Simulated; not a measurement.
# Geometry relaxation of BH₃O₃

System: BH₃O₃.
Method: RKS PBE0-D4/def2-TZVP.

Figures and captions count atoms from 1; the log counts them from 0 in places.

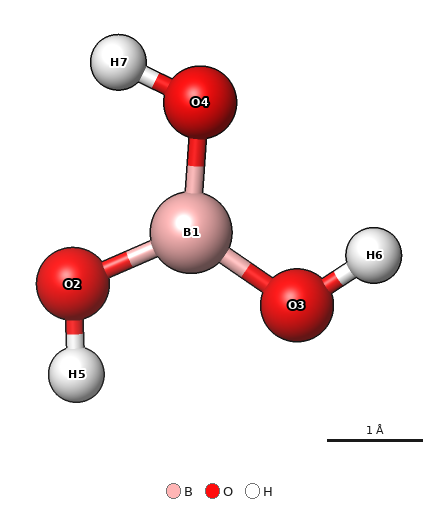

**Figure 1.** The input geometry (ball-and-stick view, seen on its broad side; atoms are numbered from 1 in the order of the input).

Results in brief:

| quantity | value |
| --- | --- |
| outcome | converged |
| total energy | −6866.3512 eV |
| mean-field energy | −6866.2816 eV |
| dispersion energy | −0.0696 eV |
| SCF solution under orbital rotations | stable |
| largest force (length of the vector) at the end | under 0.001 eV/Å |
| dipole moment | 0.00 D |
| hardware | 8 threads of AMD EPYC, 54 GiB of memory available, shared host |
| wall time | 5 s (CPU time 25 s) |
| peak memory | 0.5 GiB |

The input:
```yaml
crystal:
  periodic: [false, false, false]
  atoms:
    - {symbol: B, position_ang: [-1.622071, 0.258197, 0.135523]}
    - {symbol: O, position_ang: [-2.983744, 0.193950, 0.041112]}
    - {symbol: O, position_ang: [-0.922416, 1.295230, -0.379495]}
    - {symbol: O, position_ang: [-0.967096, -0.773163, 0.782880]}
    - {symbol: H, position_ang: [-3.344644, 0.947780, -0.430506]}
    - {symbol: H, position_ang: [0.037216, 1.189277, -0.251848]}
    - {symbol: H, position_ang: [-1.573484, -1.454146, 1.081611]}
basis:
  gaussian: {orbitals: def2-TZVP}
hamiltonian: {xc: pbe0, dispersion: d4}
relax: {f_tol: 0.005, max_steps: 200}
```

Launched with:
```bash
dft run in.yaml --threads 8 --pin off --events-out ev --progress --plain --max-ram 19148MiB
```

Log:
```
Functional definition: PBE0
  name "PBE0"
  cite "Adamo & Barone, J. Chem. Phys. 110, 6158 (1999) doi:10.1063/1.478522"
  cite "Perdew, Burke & Ernzerhof, Phys. Rev. Lett. 77, 3865 (1996) doi:10.1103/PhysRevLett.77.3865"
  parent pbe
  parameter a = 0.25
  parameter kappa = 0.804
  parameter beta = 0.06672455060314922
  exchange = (1 - a)*pbe_x(kappa = kappa, mu = beta*pi^2/3) + a*exact_x
  correlation = pbe_c(beta = beta)
754 factors; their error is unknown
mean field evaluation 1: about -6857.1931 eV, gradient 7.7e1 eV
mean field evaluation 2: about -6849.0407 eV, gradient 1.0e2 eV
mean field evaluation 4: about -6866.2445 eV, gradient 1.5e0 eV
mean field evaluation 8: about -6866.2502 eV, gradient 6.5e-3 eV
mean field evaluation 16: about -6866.2641 eV, gradient 3.1e-5 eV
mean field -6866.26406750 eV, -252.3305503598 hartree, gradient 3.1e-5 eV, S^2 0.000000; 0 other end points of the search recorded, 0 dependent functions left out
the calculation of the forces begins
reference -6866.26409263 eV, -252.3305512832 hartree; 16, 16 occupied and 126, 126 virtual orbitals, 754 factors
relax step   1: F+E_penalty+E_count = -6866.33368724 eV  Δ(F+E_penalty+E_count) = +0.000e0 eV  max|allowed force component| = 1.002e0 eV/Å  Δτ_max = 0.0000 Å  (26 SCF iters, accepted)
these checks for a lower state are left out or cut short: starts, cluster_reference, orbital_swaps, neighbouring_geometries, increment
754 factors; their error is unknown
mean field -6866.27751736 eV, -252.3310446331 hartree, gradient 1.4e-5 eV, S^2 0.000000; 0 other end points of the search recorded, 0 dependent functions left out
the calculation of the forces begins
reference -6866.27754245 eV, -252.3310455549 hartree; 16, 16 occupied and 126, 126 virtual orbitals, 754 factors
relax step   2: F+E_penalty+E_count = -6866.34714504 eV  Δ(F+E_penalty+E_count) = -1.346e-2 eV  max|allowed force component| = 5.471e-1 eV/Å  Δτ_max = 0.0104 Å  (30 SCF iters, accepted)
these checks for a lower state are left out or cut short: starts, cluster_reference, orbital_swaps, neighbouring_geometries, increment
754 factors; their error is unknown
mean field -6866.28105072 eV, -252.3311744814 hartree, gradient 1.4e-5 eV, S^2 0.000000; 0 other end points of the search recorded, 0 dependent functions left out
the calculation of the forces begins
reference -6866.28107579 eV, -252.3311754028 hartree; 16, 16 occupied and 126, 126 virtual orbitals, 754 factors
relax step   3: F+E_penalty+E_count = -6866.35068507 eV  Δ(F+E_penalty+E_count) = -3.540e-3 eV  max|allowed force component| = 7.487e-2 eV/Å  Δτ_max = 0.0144 Å  (30 SCF iters, accepted)
these checks for a lower state are left out or cut short: starts, cluster_reference, orbital_swaps, neighbouring_geometries, increment
754 factors; their error is unknown
mean field evaluation 32: about -6866.2659 eV, gradient 6.6e-1 eV
mean field -6866.28152259 eV, -252.3311918226 hartree, gradient 1.4e-5 eV, S^2 0.000000; 0 other end points of the search recorded, 0 dependent functions left out
the calculation of the forces begins
reference -6866.28154767 eV, -252.3311927441 hartree; 16, 16 occupied and 126, 126 virtual orbitals, 754 factors
relax step   4: F+E_penalty+E_count = -6866.35114738 eV  Δ(F+E_penalty+E_count) = -4.623e-4 eV  max|allowed force component| = 7.060e-3 eV/Å  Δτ_max = 0.0079 Å  (31 SCF iters, accepted)
these checks for a lower state are left out or cut short: starts, cluster_reference, orbital_swaps, neighbouring_geometries, increment
754 factors; their error is unknown
mean field -6866.28152542 eV, -252.3311919265 hartree, gradient 1.4e-5 eV, S^2 0.000000; 0 other end points of the search recorded, 0 dependent functions left out
the calculation of the forces begins
reference -6866.28155050 eV, -252.3311928480 hartree; 16, 16 occupied and 126, 126 virtual orbitals, 754 factors
relax step   5: F+E_penalty+E_count = -6866.35115386 eV  Δ(F+E_penalty+E_count) = -6.487e-6 eV  max|allowed force component| = 2.296e-4 eV/Å  Δτ_max = 0.0010 Å  (31 SCF iters, accepted)
754 factors; their error is unknown
mean field evaluation 64: about -6866.2815 eV, gradient 2.7e-4 eV
```

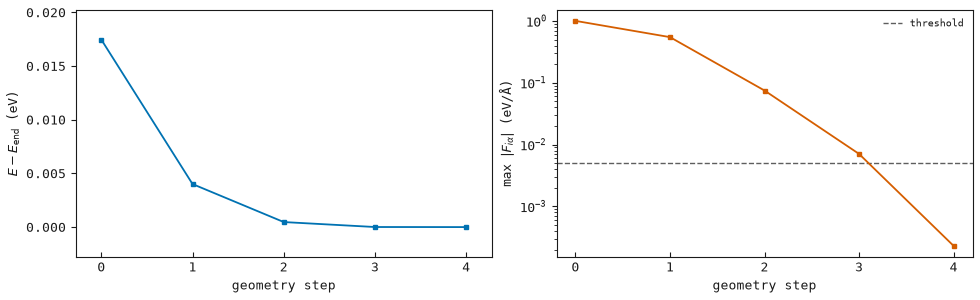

**Figure 2.** Progress of the relaxation, step by step (the first geometry is step 0 here and step 1 in the log).

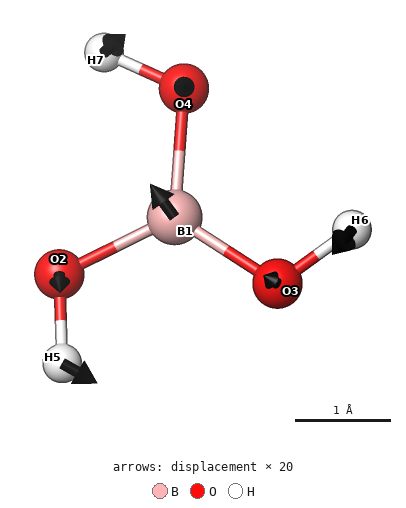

**Figure 3.** The starting structure with the displacements as black arrows, magnified 20 times (ball-and-stick view, seen at a tilt). The two geometries are laid on each other by the best rigid fit. The largest moves after the best rigid fit, 0.022 Å, are those of B1 and H5. By element the largest moves are B 0.022 Å, H 0.022 Å, O 0.012 Å. Among the contacts that change: B1–O4 1.383 → 1.366 Å, O3–H6 0.974 → 0.960 Å, B1–O3 1.353 → 1.366 Å. Among the angles that change: O2–B1–O4 118.0° → 120.0°. The energy falls by 0.017 eV in 4 geometry steps. Largest force component: 1 eV/Å at the start, 0.00023 eV/Å at the end. (Atoms are counted from 1 in the order of the input.)

```
mean field -6866.28152542 eV, -252.3311919265 hartree, gradient 1.4e-5 eV, S^2 0.000000; 1 other end points of the search recorded, 0 dependent functions left out
the calculation of the forces begins
reference -6866.28155050 eV, -252.3311928480 hartree; 16, 16 occupied and 126, 126 virtual orbitals, 754 factors
Total energy: -6866.35117894 eV, -252.3337516460 hartree
Atom 0 at    -1.625172     0.236735     0.139894 Å, force    -0.000119    -0.000017    -0.000011 eV/Å
Atom 1 at    -2.986468     0.200916     0.031566 Å, force    -0.000001     0.000043    -0.000015 eV/Å
Atom 2 at    -0.925653     1.286579    -0.384174 Å, force     0.000160     0.000019     0.000014 eV/Å
Atom 3 at    -0.963392    -0.777302     0.772293 Å, force    -0.000084    -0.000049     0.000022 eV/Å
Atom 4 at    -3.333564     0.966333    -0.431390 Å, force     0.000182    -0.000075     0.000052 eV/Å
Atom 5 at     0.019580     1.197877    -0.245114 Å, force    -0.000230    -0.000029    -0.000010 eV/Å
Atom 6 at    -1.561569    -1.454012     1.096202 Å, force     0.000092     0.000108    -0.000054 eV/Å
Dipole moment:    -0.000016     0.000010    -0.000000 e Å
```

Trajectory as extended XYZ (Å, eV, eV/Å), 5 frames, from step=1 to step=5:
```
7
Properties=species:S:1:pos:R:3:forces:R:3 step=1 energy=-6866.33369
B    -1.6221    0.2582    0.1355   -0.0206  -1.0023   0.5888
O    -2.9837    0.1940    0.0411    0.0198   0.2010  -0.1239
O    -0.9224    1.2952   -0.3795    0.8690   0.2486  -0.0966
O    -0.9671   -0.7732    0.7829   -0.0823   0.4282  -0.2833
H    -3.3446    0.9478   -0.4305   -0.0583   0.0009  -0.0007
H     0.0372    1.1893   -0.2518   -0.7102   0.0794  -0.0768
H    -1.5735   -1.4541    1.0816   -0.0175   0.0442  -0.0075
7
Properties=species:S:1:pos:R:3:forces:R:3 step=2 energy=-6866.34714
B    -1.6224    0.2503    0.1393   -0.0266  -0.5471   0.2796
O    -2.9845    0.1966    0.0380    0.0309   0.1317  -0.0677
O    -0.9209    1.2909   -0.3813    0.2531   0.1625  -0.0696
O    -0.9639   -0.7741    0.7771   -0.0577   0.2313  -0.1395
H    -3.3422    0.9537   -0.4313   -0.0176  -0.0113   0.0102
H     0.0276    1.1906   -0.2481   -0.1768   0.0271  -0.0198
H    -1.5699   -1.4509    1.0856   -0.0053   0.0058   0.0068
7
Properties=species:S:1:pos:R:3:forces:R:3 step=3 energy=-6866.35069
B    -1.6232    0.2364    0.1353    0.0000   0.0474   0.0749
O    -2.9851    0.1992    0.0343   -0.0010   0.0105  -0.0404
O    -0.9223    1.2884   -0.3826   -0.0579  -0.0115  -0.0350
O    -0.9629   -0.7749    0.7728   -0.0045  -0.0398  -0.0131
H    -3.3381    0.9615   -0.4293    0.0067  -0.0006   0.0020
H     0.0219    1.1956   -0.2441    0.0378   0.0005   0.0052
H    -1.5664   -1.4491    1.0929    0.0190  -0.0065   0.0065
7
Properties=species:S:1:pos:R:3:forces:R:3 step=4 energy=-6866.35115
B    -1.6250    0.2368    0.1399   -0.0005   0.0003   0.0002
O    -2.9864    0.2012    0.0315    0.0039  -0.0043   0.0025
O    -0.9251    1.2866   -0.3841   -0.0055  -0.0029   0.0010
O    -0.9636   -0.7776    0.7724    0.0009   0.0071  -0.0038
H    -3.3346    0.9661   -0.4314    0.0040   0.0023  -0.0008
H     0.0201    1.1984   -0.2453   -0.0002  -0.0026   0.0013
H    -1.5616   -1.4543    1.0964   -0.0026   0.0002  -0.0004
7
Properties=species:S:1:pos:R:3:forces:R:3 step=5 energy=-6866.35115
B    -1.6252    0.2367    0.1399   -0.0001   0.0000   0.0000
O    -2.9865    0.2009    0.0316    0.0000   0.0000   0.0000
O    -0.9257    1.2866   -0.3842    0.0002   0.0000   0.0000
O    -0.9634   -0.7773    0.7723   -0.0001   0.0000   0.0000
H    -3.3336    0.9663   -0.4314    0.0002  -0.0001   0.0001
H     0.0196    1.1979   -0.2451   -0.0002   0.0000   0.0000
H    -1.5616   -1.4540    1.0962    0.0001   0.0001  -0.0001
```
